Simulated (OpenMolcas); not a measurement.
## Run report: V⁴⁺, multiconfigurational calculation

- system: V⁴⁺, among 6 point charges of −1 e at 1.83 Å, tetragonal octahedron (D4h), axial distortion 0.97, whose field is part of the energies.
- method: state-averaged CASSCF, active space 1 electron in the shell 3d, basis ANO-RCC-VDZP, DKH2 scalar Hamiltonian, spin-orbit coupling by RASSI with atomic mean-field integrals (OpenMolcas)

**The program's output (extracts)**
```
--- SEWARD ---
Basis set label: V.ANO-RCC...5S4P2D1F.

      Electronic valence basis set:
      ------------------
      Associated Effective Charge  23.000000 au
      Associated Actual Charge     23.000000 au
      Nuclear Model: Point charge

      Shell  nPrim  nBasis  Cartesian Spherical Contaminant
         s      21       5        X
         p      15       4        X
         d      10       2                 X
         f       6       1                 X
                  Relativistic Douglas-Kroll-Hess integrals:
                    - DKH order of Hamiltonian: 2
                    - DKH order of Properties : 0
                  Atomic mean-field integrals
--- RASSCF ---
Wave function specifications:
      -----------------------------

      Number of closed shell electrons          18
      Number of electrons in active shells       1
      Max number of holes in RAS1 space          0
      Max nr of electrons in RAS3 space          0
      Number of inactive orbitals                9
      Number of active orbitals                  5
      Number of secondary orbitals              20
      Spin quantum number                      0.5
      State symmetry                             1
Orbital specifications:
      -----------------------

      Symmetry species                           1   2
                                                ag  au
      Frozen orbitals                            0   0
      Inactive orbitals                          3   6
      Active orbitals                            5   0
      RAS1 orbitals                              0   0
      RAS2 orbitals                              5   0
      RAS3 orbitals                              0   0
      Secondary orbitals                         7  13
      Deleted orbitals                           0   0
      Number of basis functions                 15  19
      Number of CSFs                             5
      Number of root(s) required                 5
      Iter CI   SX   CI       RASSCF       Energy    max ROT     max BLB   max BLB  Level Ln srch  Step   QN
          iter iter root      energy       change     param      element    value   shift minimum  type update
 Nr of preliminary CI iterations:   1
        1   1    6    0  -951.42772363    0.00E+00   3.39E-01*   6  12 2 -5.32E-01*  0.05   0.00    SX    NO
        2   1    5    0  -951.69529376   -2.68E-01* -3.60E-02    4  10 2  7.72E-02*  0.20   0.00    SX    NO
        3   1    4    0  -951.69836571   -3.07E-03*  1.11E-02    6  12 2 -5.55E-03*  0.18   0.00    SX    NO
        4   1    4    0  -951.69846774   -1.02E-04*  2.46E-03    4  10 2  2.06E-03*  0.18   0.00    SX    NO
        5   1    3    0  -951.69847259   -4.84E-06* -4.59E-04    6  12 2 -3.76E-04*  0.18   0.82    QN   YES
        6   1    3    0  -951.69847284   -2.51E-07*  7.33E-06    6   9 2  2.29E-05   0.18   1.01    QN   YES
        7   1    3    0  -951.69847284   -3.19E-10   5.59E-06    6   9 2  3.11E-06   0.18   1.12    QN   YES
      Convergence after  7 iterations
        8   1    3    0  -951.69847284   -6.71E-12   5.59E-06    6  10 1 -4.48E-07   0.18   1.12    QN   YES
      Natural orbitals and occupation numbers for root  1
      sym 1:   1.000000   0.000000   0.000000   0.000000   0.000000
      Natural orbitals and occupation numbers for root  2
      sym 1:  -0.000000   1.000000   0.000000   0.000000   0.000000
      Natural orbitals and occupation numbers for root  3
      sym 1:   0.000000  -0.000000   0.000000   1.000000  -0.000000
::    RASSCF root number  1 Total energy:   -951.70580283
::    RASSCF root number  2 Total energy:   -951.70384362
::    RASSCF root number  3 Total energy:   -951.70384362
::    RASSCF root number  4 Total energy:   -951.69143886
::    RASSCF root number  5 Total energy:   -951.68743526
--- RASSI ---
SPIN-FREE ENERGIES:
  (Shifted by EMIN (a.u.) =       -951.7058028330)

 SF State       Relative EMIN(au)   Rel lowest level(eV)    D:o, cm**(-1)      L_eff

     1             0.0000000000        0.0000000000              0.0000         2.0
     2             0.0019592176        0.0533130259            429.9986         2.0
     3             0.0019592176        0.0533130259            429.9986         2.0
     4             0.0143639730        0.3908636184           3152.5277         2.0
     5             0.0183675712        0.4998070737           4031.2159         2.0
     Dipole printing threshold changed to   1.00000000E+00
Eigenvalues of complex Hamiltonian:
   -----------------------------------
  (Shifted by EMIN (a.u.) =       -951.7058028330)

 SO State       Relative EMIN(au)   Rel lowest level(eV)    D:o, cm**(-1)     J-value

     1            -0.0003197205        0.0000000000              0.0000         1.0
     2            -0.0003197205        0.0000000000              0.0000         1.0
     3             0.0013184547        0.0445770164            359.5379         1.8
     4             0.0013184547        0.0445770164            359.5379         1.8
     5             0.0026926991        0.0819721109            661.1497         2.0
     6             0.0026926991        0.0819721109            661.1497         2.0
     7             0.0144872446        0.4029180456           3249.7532         1.2
     8             0.0144872446        0.4029180456           3249.7532         1.2
     9             0.0184713014        0.5113297550           4124.1526         2.2
    10             0.0184713014        0.5113297550           4124.1526         2.2
Weights of the five most important spin-orbit-free states for each spin-orbit state.

 SO State  Total energy (au)           Spin-free states, spin, and weights
 -------------------------------------------------------------------------------------------------------
    1        -0.000320       1 0.5  0.9138    3 0.5  0.0395    2 0.5  0.0395    4 0.5  0.0073    5 0.5  0.0000
    2        -0.000320       1 0.5  0.9138    3 0.5  0.0395    2 0.5  0.0395    4 0.5  0.0073    5 0.5  0.0000
    3         0.001318       2 0.5  0.4970    3 0.5  0.4970    5 0.5  0.0060    1 0.5  0.0000    4 0.5  0.0000
    4         0.001318       2 0.5  0.4970    3 0.5  0.4970    5 0.5  0.0060    1 0.5  0.0000    4 0.5  0.0000
    5         0.002693       2 0.5  0.4588    3 0.5  0.4588    1 0.5  0.0811    4 0.5  0.0013    5 0.5  0.0000
    6         0.002693       2 0.5  0.4588    3 0.5  0.4588    1 0.5  0.0811    4 0.5  0.0013    5 0.5  0.0000
    7         0.014487       4 0.5  0.9914    1 0.5  0.0051    2 0.5  0.0017    3 0.5  0.0017    5 0.5  0.0000
    8         0.014487       4 0.5  0.9914    1 0.5  0.0051    2 0.5  0.0017    3 0.5  0.0017    5 0.5  0.0000
    9         0.018471       5 0.5  0.9940    2 0.5  0.0030    3 0.5  0.0030    4 0.5  0.0000    1 0.5  0.0000
   10         0.018471       5 0.5  0.9940    3 0.5  0.0030    2 0.5  0.0030    1 0.5  0.0000    4 0.5  0.0000
 -------------------------------------------------------------------------------------------------------
```

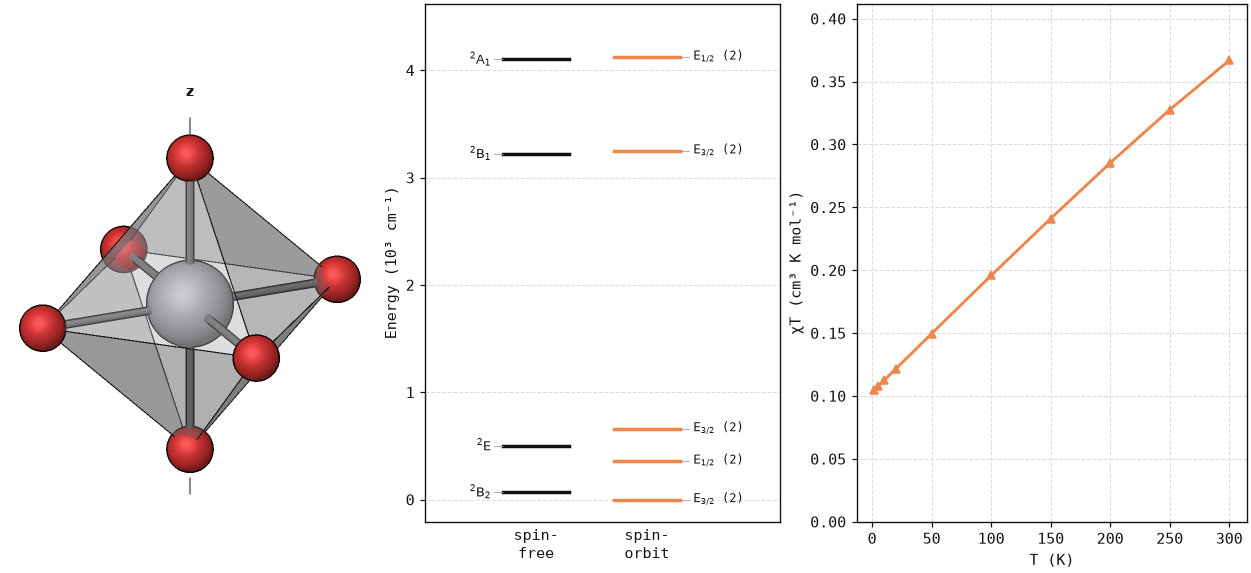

*V⁴⁺ (3d) among 6 point charges of −1 e at 1.83 Å, arranged as: tetragonal octahedron (D4h), axial distortion 0.97, with its levels and susceptibility. Labels give the representation in O, Td, D4 or D3 as the site allows (double group for half-integer spin) where it could be assigned and, in brackets, the degeneracy; spin-free states, where drawn, share the zero of the spin-orbit levels. Powder susceptibility by Van Vleck's formula.*

The ground level is E₃/₂, a Kramers doublet, 100 % from states of spin multiplicity 2. Its principal g values are 0.88, 1.12 and 1.12. The next level lies at 360 cm⁻¹ (E₁/₂). The lowest spin-free state is ²B₂, from the free-ion D term; of the same spin there follow at 430 cm⁻¹ (²E), 3,150 cm⁻¹ (²B₁) and 4,030 cm⁻¹ (²A₁) above it. χT is 0.105 cm³ K mol⁻¹ at 2 K and 0.367 at 300 K, an effective moment of 1.71 μB.

**Input**
```
&GATEWAY
Coord
1

V 0.0 0.0 0.0
Basis=ANO-RCC-VDZP
Group=XYZ
NoMove
AngMom=0.0 0.0 0.0
AMFI
XField
3 Angstrom 0
1.830000 0.000000 0.000000 -1.000000
0.000000 1.830000 0.000000 -1.000000
0.000000 0.000000 1.775100 -1.000000
&SEWARD
&RASSCF
FileOrb=start.orb
Symmetry=1
Spin=2
nActEl=1 0 0
Inactive=3 6
Ras2=5 0
CIRoot=5 5 1
SDav=5
CIMx=300
Iter=120 100
PrWF=0.3
OrbListing=Nothing
MaxOrb=0
>>> COPY $Project.JobIph JOB001
&RASSI
NrOfJobIphs=1 5
1 2 3 4 5
IphNames
JOB001
EJob
SpinOrbit
DIPRint=1.0
SOCoupling=1000.0
Subsets=2
Property=9
'ANGMOM' 1 'ANGMOM' 2 'ANGMOM' 3 'MLTPL  1' 1 'MLTPL  1' 2 'MLTPL  1' 3
'AMFI' 1 'AMFI' 2 'AMFI' 3
SOProperty=3
'ANGMOM' 1 'ANGMOM' 2 'ANGMOM' 3
```

The file start.orb holds starting orbitals from an earlier step. A driver script formed the levels outside the program, from RASSI's spin-orbit matrix and the active-space energies, averaged over the components of each term or state.

Command:
```bash
OMP_NUM_THREADS=1 MOLCAS_MEM=1689 MOLCAS_PROJECT=a pymolcas a.inp > a.log  # once for each step of the input, in one work folder
```

**Key numbers**

```tsv
quantity	value
outcome	converged
energy of the lowest spin-free term	−951.70580 hartree
energy of the lowest spin-orbit level	−951.70612 hartree
largest spread among components of a term	0.0 cm⁻¹
hardware	1 thread of Arm Neoverse V1, 24 GiB of memory available, shared host
wall time	1.5 s
```

**Notes**

Caveats: point charges lack covalency, field too small at true ligand charges.
